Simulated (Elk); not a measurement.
## Double counting and the size of U in CmAs

One order of CmAs is run under several DFT+U schemes. What changes?

Calculated with Elk 11.2.3 (patched build); LDA (Perdew-Wang); all-electron APW+lo, Dirac cores, scalar-relativistic bands with second-variational spin-orbit coupling.

## Step 1: Starting point

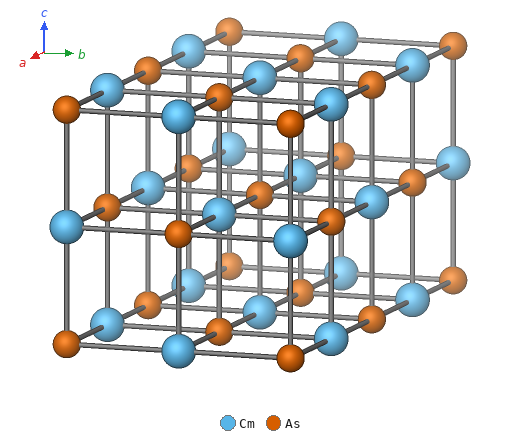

Start, viewed slightly off an axis; curium blue, arsenic orange. 2×1×1 cells are drawn. This picture shows the conventional cell, with its axes. Some periodic images of atoms are drawn too.

## Step 2: No U

The run without a Hubbard term is the reference.

The last three numbers of an atom's line are a seed field in its sphere. It points against the wanted moment and shrinks by the factor reducebf each loop.

elk.in

```
tasks
  0
  15

xctype
  3

rgkmax
  7.0

nempty
  14

swidth
  0.001

reducebf
  0.7

epsengy
  1e-05

maxscl
  150

lmaxi
  3

nxlo
  3

spinorb
  .true.

cmagz
  .true.

spinpol
  .true.

sppath
  './'

avec
  0.00000000000 5.57563693071 5.57563693071
  5.57563693071 0.00000000000 5.57563693071
  5.57563693071 5.57563693071 0.00000000000

atoms
  2
  'Cm.in'
  1
  0.5000000000 0.5000000000 0.5000000000   0.000000 0.000000 -0.750000
  'As.in'
  1
  0.0000000000 0.0000000000 0.0000000000   0.000000 0.000000 0.000000

ngridk
  6 6 6
```

Run with:

```console
$ OMP_NUM_THREADS=2 elk
```

Numbers of over 12 decimals in the logs are rounded to 6 here.

Log:

```text
Warning(gndstate): core states of species 2 leak from the muffin-tin :   0.1421448485E-03
Warning(chksvso): spin-orbit splittings by the second variation are low [figures from our tests cut]: local-orbitals by j (lorbdm 7 and 8, zora) mend levels alone

--- INFO.OUT ---
┌─────────────────────────┐
│ Elk code version 11.2.3 │
└─────────────────────────┘

All units are atomic (Hartree, Bohr, etc.)

┌─────────────────────────────────────────────────┐
│ Ground-state run starting from atomic densities │
└─────────────────────────────────────────────────┘

Lattice vectors :
   0.000000000       5.575636931       5.575636931
   5.575636931       0.000000000       5.575636931
   5.575636931       5.575636931       0.000000000

Species : 1 (Cm)
 parameters loaded from : Cm.in
 name : curium
 nuclear charge    :   -96.00000000
 electronic charge :    96.00000000
 atomic mass :    450253.4561
 muffin-tin radius :    3.000000000
 number of radial points in muffin-tin :    797
 inner part over the whole radius :   0.9819647586E-02
 number on inner part of muffin-tin    :    574
 approximate nuclear radius :   0.1109296213E-03
 number of mesh points to nuclear radius :    305
 atomic positions (lattice), magnetic fields (Cartesian) :
  1 :   0.00000000  0.00000000  0.00000000    0.00000000  0.00000000 -0.75000000

Species : 2 (As)
 parameters loaded from : As.in
 name : arsenic
 nuclear charge    :   -33.00000000
 electronic charge :    33.00000000
 atomic mass :    136573.7220
 muffin-tin radius :    2.400000000
 number of radial points in muffin-tin :    497
 inner part over the whole radius :   0.9706720117E-02
 number on inner part of muffin-tin    :    351
 approximate nuclear radius :   0.7712558785E-04
 number of mesh points to nuclear radius :    171
 atomic positions (lattice), magnetic fields (Cartesian) :
  1 :   0.50000000  0.50000000  0.50000000    0.00000000  0.00000000  0.00000000

Total number of atoms per unit cell :    2
Total muffin-tin volume :    171.0031713
 ratio of muffin-tin to unit cell volume :   0.4932768237

Spin treatment :
 spin-polarised
 spin-orbit coupling
 global magnetic field (Cartesian) :    0.000000000       0.000000000       0.000000000
 collinear magnetisation in z-direction

Number of Bravais lattice symmetries :   48
Number of crystal symmetries         :    8
Crystal has inversion symmetry
Real symmetric eigensolver will be used

k-point grid :      6     6     6
k-point offset :    0.000000000       0.000000000       0.000000000
k-point set is reduced with full crystal symmetry group
Total number of k-points :       36

Muffin-tin radius times maximum |G+k| :    7.000000000
 using average radius
Maximum |G+k| for APW functions       :    2.592592593
Maximum (1/2)|G+k|²                   :    3.360768176
Maximum |G| for potential and density :    12.00000000
Constant for pseudocharge density :    9
 order of it for each species :   16  16
 order of it for pair densities of each species (exact exchange by exxq0 0: 16) :   12   6
Radial integration step length :    1

G-vector grid sizes :     32    32    32
Number of G-vectors :    10081

Maximum angular momentum used for
 APW functions            :    8
 outer part of muffin-tin :    6
 inner part of muffin-tin :    3

Number of empty states         :     28
Total number of valence states :     90
Total number of core states    :     96

Third-order local-orbitals added for an l without core states : T
Total number of local-orbitals :    107

Exchange-correlation functional :      3     0     0
 Perdew-Wang/Ceperley-Alder, Phys. Rev. B 45, 13244 (1992)
 gradient requirement :    0
 local density approximation (LDA)

Smearing type :    3
 Fermi-Dirac
Smearing width :   0.1000000000E-02
Effective electronic temperature (K) :    315.7750248

Mixing type :    3
 Broyden mixing, J. Phys. A: Math. Gen. 17, L317 (1984)

Kohn-Sham potential initialised from atomic data

┌──────────────────────────────┐
│ Self-consistent loop started │
└──────────────────────────────┘

┌─────────────────┐
│ Loop number : 1 │
└─────────────────┘

Energies :
 Fermi                       :     0.123742
 sum of occupied eigenvalues :     -21176.619437239
 electron kinetic            :      41764.235750970
 core electron kinetic       :      41389.430637602
 Coulomb                     :     -74789.864165915
 Coulomb potential           :     -62167.088253270
 nuclear-nuclear             :     -2428.0432848721
 electron-nuclear            :     -82599.798695736
 Hartree                     :      10237.977814694
 Madelung                    :     -43706.320039280
 xc potential                :     -773.37262847186
 xc effective B-field        :    -0.399929
 external B-field            :      0.000000
 exchange                    :     -570.72856011736
 correlation                 :     -13.250353495038
 electron entropic           :    -0.61836616888490E-04
 total energy                :     -33609.607390393
 (external B-field energy excluded from total)

Density of states at Fermi energy :    20.31119895
 (states/Hartree/unit cell)

Estimated indirect band gap :   0.4000109714E-03
 from k-point 35 to k-point 13
Estimated direct band gap   :   0.1242817005E-02
 at k-point 14

Charges :
 core                        :    96.00000000
 valence                     :    33.00000000
 interstitial                :    3.112993893
 muffin-tins (core leakage)
  species : 1 (Cm)
   atom 1                    :    93.98699693     (  0.3288261507E-04)
  species : 2 (As)
   atom 1                    :    31.90000918     (  0.1445805239E-03)
 total in muffin-tins        :    125.8870061
 total calculated charge     :    128.9997905
 total charge                :    129.0000000
 error                       :   0.2095471817E-03

Moments :
 interstitial                :   0.1761051026
 muffin-tins
  species : 1 (Cm)
   atom 1                    :    6.440067075
  species : 2 (As)
   atom 1                    :  -0.4386166869E-01
 total in muffin-tins        :    6.396205406
 total moment                :    6.572310508

[... earlier loops left out ...]

┌──────────────────┐
│ Loop number : 24 │
└──────────────────┘

Energies :
 Fermi                       :     0.249932
 sum of occupied eigenvalues :     -21164.982294478
 electron kinetic            :      41771.397151916
 core electron kinetic       :      41392.953685005
 Coulomb                     :     -74796.452009923
 Coulomb potential           :     -62160.699137753
 nuclear-nuclear             :     -2428.0432848721
 electron-nuclear            :     -82619.466973344
 Hartree                     :      10251.058248293
 Madelung                    :     -43716.102441047
 xc potential                :     -775.28450492253
 xc effective B-field        :    -0.395798
 external B-field            :      0.000000
 exchange                    :     -570.94325748568
 correlation                 :     -13.254906813442
 electron entropic           :    -0.96893739308387E-04
 total energy                :     -33609.253119200
 (external B-field energy excluded from total)

Density of states at Fermi energy :    28.59166229
 (states/Hartree/unit cell)

Estimated indirect band gap :   0.1381454752E-02
 from k-point 28 to k-point 14
Estimated direct band gap   :   0.1816163951E-02
 at k-point 28

Charges :
 core                        :    96.00000000
 valence                     :    33.00000000
 interstitial                :    3.141689628
 muffin-tins (core leakage)
  species : 1 (Cm)
   atom 1                    :    94.24207475     (  0.3100078609E-04)
  species : 2 (As)
   atom 1                    :    31.61623562     (  0.1421448485E-03)
 total in muffin-tins        :    125.8583104
 total calculated charge     :    128.9997994
 total charge                :    129.0000000
 error                       :   0.2005690430E-03

Moments :
 interstitial                :   0.1679310295
 muffin-tins
  species : 1 (Cm)
   atom 1                    :    6.412670746
  species : 2 (As)
   atom 1                    :  -0.6144724469E-01
 total in muffin-tins        :    6.351223501
 total moment                :    6.519154531

┌──────────────────────────────┐
│ Self-consistent loop stopped │
└──────────────────────────────┘

Warning : core states of species 2 leak from the muffin-tin :   0.1421448485E-03

Wrote STATE.OUT
```

It took 80 s on 2 threads of Arm Neoverse V2, shared host; peak memory 0.13 GiB; 2.6 min of CPU time.

Spin moment in the muffin-tin sphere by atom:

| atom | spin moment in the muffin-tin sphere (μB) |
| --- | --- |
| Cm1 | 6.41 |
| As2 | -0.06 |

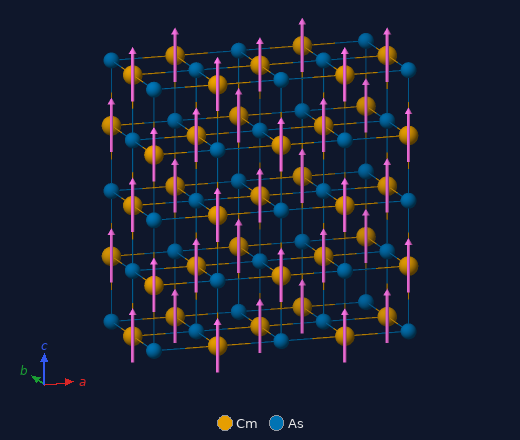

Spin moment in the muffin-tin sphere as arrows, the longest 6.41 μB. Up and down stand for the sign. Arrows give size and sign along the axis of quantisation, drawn up and down the page. 2×1×2 conventional cells are drawn. Some periodic images of atoms are drawn too.

Numbers from this step:

```yaml
density_of_states_at_the_fermi_level: 1.051 states/eV/cell
moment_between_the_spheres: 0.1679 μB
magnetization: 6.519 μB
final_state: ferromagnetic
```

After 24 cycles the largest moment stands at 6.41 μB.

Orbital moment <L> in the sphere by atom:

| atom | x (μB) | y (μB) | z (μB) | size |
| --- | --- | --- | --- | --- |
| Cm1 | 0.000 | 0.000 | 0.257 | 0.257 |
| As2 | 0.000 | 0.000 | -0.001 | 0.001 |

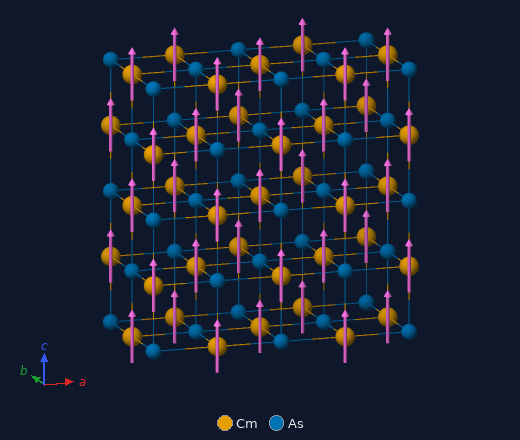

Orbital moment <L> in the sphere as arrows, the longest 0.257 μB. 2×1×2 conventional cells are drawn. Some periodic images of atoms are drawn too.

## Step 3: U = 4.00 eV, J = 0.50 eV on Cm f (fully localised)

Fully localised double counting pushes orbitals towards full or empty, which suits localised shells.

elk.in: that of step 2 with these lines changed.

```diff
@@ -40,2 +40,5 @@
 
+tmwrite
+  .true.
+
 sppath
@@ -59 +62,5 @@
   6 6 6
+
+dft+u
+  1 1
+  1 3 0.146997 0.018375
```

Run with:

```console
$ OMP_NUM_THREADS=2 elk
```

Log:

```text
Warning(gndstate): core states of species 2 leak from the muffin-tin :   0.1424120770E-03
Warning(gndstate): forces or DFT+U at lmaxo under 8 : 6
  [figures from our tests cut]: type lmaxo 8 and lmaxapw 10
Warning(chksvso): spin-orbit splittings by the second variation are low [figures from our tests cut]: local-orbitals by j (lorbdm 7 and 8, zora) mend levels alone

--- INFO.OUT ---
┌─────────────────────────┐
│ Elk code version 11.2.3 │
└─────────────────────────┘

All units are atomic (Hartree, Bohr, etc.)

┌─────────────────────────────────────────────────┐
│ Ground-state run starting from atomic densities │
└─────────────────────────────────────────────────┘

Lattice vectors :
   0.000000000       5.575636931       5.575636931
   5.575636931       0.000000000       5.575636931
   5.575636931       5.575636931       0.000000000

Species : 1 (Cm)
 muffin-tin radius :    3.000000000
 atomic positions (lattice), magnetic fields (Cartesian) :
  1 :   0.00000000  0.00000000  0.00000000    0.00000000  0.00000000 -0.75000000

Species : 2 (As)
 muffin-tin radius :    2.400000000
 atomic positions (lattice), magnetic fields (Cartesian) :
  1 :   0.50000000  0.50000000  0.50000000    0.00000000  0.00000000  0.00000000

Total number of atoms per unit cell :    2
Total muffin-tin volume :    171.0031713
 ratio of muffin-tin to unit cell volume :   0.4932768237

Spin treatment :
 spin-polarised
 spin-orbit coupling
 global magnetic field (Cartesian) :    0.000000000       0.000000000       0.000000000
 collinear magnetisation in z-direction

Number of Bravais lattice symmetries :   48
Number of crystal symmetries         :    8
Crystal has inversion symmetry
Real symmetric eigensolver will be used

k-point grid :      6     6     6
k-point offset :    0.000000000       0.000000000       0.000000000
k-point set is reduced with full crystal symmetry group
Total number of k-points :       36

Muffin-tin radius times maximum |G+k| :    7.000000000
 using average radius
Maximum |G+k| for APW functions       :    2.592592593
Maximum (1/2)|G+k|²                   :    3.360768176
Maximum |G| for potential and density :    12.00000000
Constant for pseudocharge density :    9
 order of it for each species :   16  16
 order of it for pair densities of each species (exact exchange by exxq0 0: 16) :   12   6
Radial integration step length :    1

G-vector grid sizes :     32    32    32
Number of G-vectors :    10081

Maximum angular momentum used for
 APW functions            :    8
 outer part of muffin-tin :    6

Number of empty states         :     28
Total number of valence states :     90
Total number of core states    :     96

Third-order local-orbitals added for an l without core states : T
Total number of local-orbitals :    107

Exchange-correlation functional :      3     0     0
 Perdew-Wang/Ceperley-Alder, Phys. Rev. B 45, 13244 (1992)
 gradient requirement :    0
 local density approximation (LDA)

DFT+U calculation
 fully localised limit (FLL)
 see Phys. Rev. B 52, R5467 (1995)
 species : 1 (Cm), l = 3, U =   0.14699700, J =   0.01837500

Smearing type :    3
 Fermi-Dirac
Smearing width :   0.1000000000E-02
Effective electronic temperature (K) :    315.7750248

Mixing type :    3
 Broyden mixing, J. Phys. A: Math. Gen. 17, L317 (1984)

Kohn-Sham potential initialised from atomic data

┌──────────────────────────────┐
│ Self-consistent loop started │
└──────────────────────────────┘

[... earlier loops left out ...]

┌──────────────────┐
│ Loop number : 44 │
└──────────────────┘

Energies :
 Fermi                       :     0.249337
 sum of occupied eigenvalues :     -21165.876663226
 electron kinetic            :      41770.993503062
 core electron kinetic       :      41392.910084299
 Coulomb                     :     -74796.524307822
 Coulomb potential           :     -62161.225326434
 nuclear-nuclear             :     -2428.0432848721
 electron-nuclear            :     -82619.018122392
 Hartree                     :      10250.537099442
 Madelung                    :     -43715.911644605
 xc potential                :     -775.28943170878
 xc effective B-field        :    -0.355407
 external B-field            :      0.000000
 exchange                    :     -570.91405258882
 correlation                 :     -13.258044439438
 DFT+U                       :     0.455400
 electron entropic           :    -0.57915086930536E-04
 total energy                :     -33609.247559341
 (external B-field energy excluded from total)

Density of states at Fermi energy :    19.04288680
 (states/Hartree/unit cell)

Estimated indirect band gap :   0.6519101918E-03
 from k-point 14 to k-point 14
Estimated direct band gap   :   0.6519101918E-03
 at k-point 14

Charges :
 core                        :    96.00000000
 valence                     :    33.00000000
 interstitial                :    3.156358545
 muffin-tins (core leakage)
  species : 1 (Cm)
   atom 1                    :    94.21098882     (  0.3074825091E-04)
  species : 2 (As)
   atom 1                    :    31.63265263     (  0.1424120770E-03)
 total in muffin-tins        :    125.8436415
 total calculated charge     :    128.9997907
 total charge                :    129.0000000
 error                       :   0.2093218061E-03

Moments :
 interstitial                :   0.1062736900
 muffin-tins
  species : 1 (Cm)
   atom 1                    :    6.047048768
  species : 2 (As)
   atom 1                    :  -0.9114093602E-01
 total in muffin-tins        :    5.955907832
 total moment                :    6.062181522

┌──────────────────────────────┐
│ Self-consistent loop stopped │
└──────────────────────────────┘

Warning : core states of species 2 leak from the muffin-tin :   0.1424120770E-03

Warning : forces or DFT+U at lmaxo under 8 : 6

Wrote STATE.OUT
```

The job ended after 2.8 min (2 threads; peak memory 0.13 GiB).

Spin moment in the muffin-tin sphere by atom:

| atom | spin moment in the muffin-tin sphere (μB) |
| --- | --- |
| Cm1 | 6.05 |
| As2 | -0.09 |

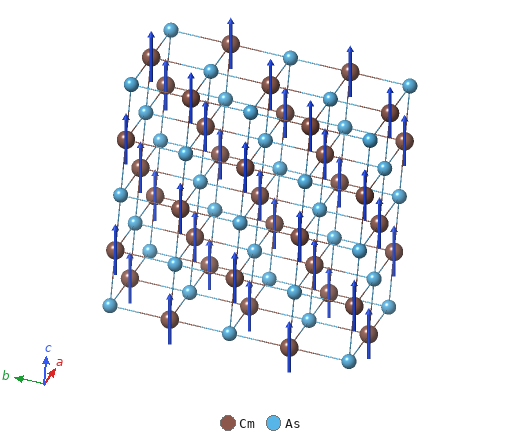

Spin moment in the muffin-tin sphere as arrows, the longest 6.05 μB. Up and down stand for the sign. Arrows give size and sign along the axis of quantisation, drawn up and down the page. 1×2×2 conventional cells are drawn. Some periodic images of atoms are drawn too.

Numbers from this step:

```yaml
density_of_states_at_the_fermi_level: 0.6998 states/eV/cell
moment_between_the_spheres: 0.1063 μB
magnetization: 6.062 μB
final_state: ferromagnetic
```

The largest spin moment is -0.37 μB from that of the first run.

Orbital moment <L> in the sphere by atom:

| atom | x (μB) | y (μB) | z (μB) | size |
| --- | --- | --- | --- | --- |
| Cm1 | 0.000 | 0.000 | 0.431 | 0.431 |
| As2 | 0.000 | 0.000 | -0.006 | 0.006 |

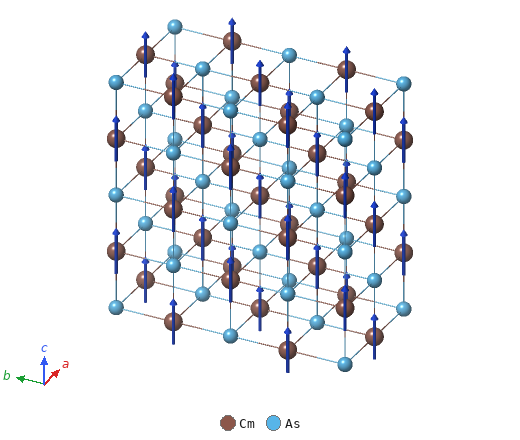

Orbital moment <L> in the sphere as arrows, the longest 0.431 μB. 1×2×2 conventional cells are drawn. Some periodic images of atoms are drawn too.

FDU.OUT:

```text

   1   3 : species, l
  0.1469970000     : F^(0)
  0.2190218280     : F^(2)
  0.1463390288     : F^(4)
  0.1082670863     : F^(6)
  0.1469970000     : U
  0.1837500000E-01 : J
```

In eV, for the first corrected species: U = 4.00, J = 0.50.

Tensor moments of the density matrix of the first corrected atom (TENSMOM.OUT, the program's normalisation), largest first:

| k | p | r | magnitude | energy (Ha) |
| --- | --- | --- | --- | --- |
| 0 | 0 | 0 | 7.007 | -2.2e-4 |
| 0 | 1 | 1 | 5.897 | -0.160 |
| 1 | 1 | 0 | 2.814 | -0.0499 |
| 1 | 1 | 2 | 1.660 | -0.0174 |
| 2 | 1 | 3 | 0.6013 | -0.00210 |
| 2 | 1 | 1 | 0.2303 | -3.1e-4 |
| 1 | 0 | 1 | 0.2240 | -3.2e-4 |
| 3 | 1 | 4 | 0.1877 | -1.6e-4 |
| 2 | 0 | 2 | 0.1362 | 5.5e-7 |
| 4 | 0 | 4 | 0.07434 | -1.8e-5 |

Here k is the rank of the orbital part, p = 1 marks spin, 000 is the shell's charge, 011 its spin, 101 its orbital moment and 110 the spin–orbit term.

(Part 1 of 2 ends here.)

[Logs and program files are shortened in this print: banners, set-up blocks, solver, clock and traceback lines can be left out without a mark of their own.]

[Logs are printed without paths, hosts, clocks, repeated set-up lines and the standing remarks that a program may print on its own settings, such as how far it seeks lower states.]

[Hosts, paths, dates, database ids (printed as entryN), source tags and the programs' standing remarks are cut or masked in the printed files.]

[Where a cell is said to come from a database of computed structures, the database is the Materials Project.]
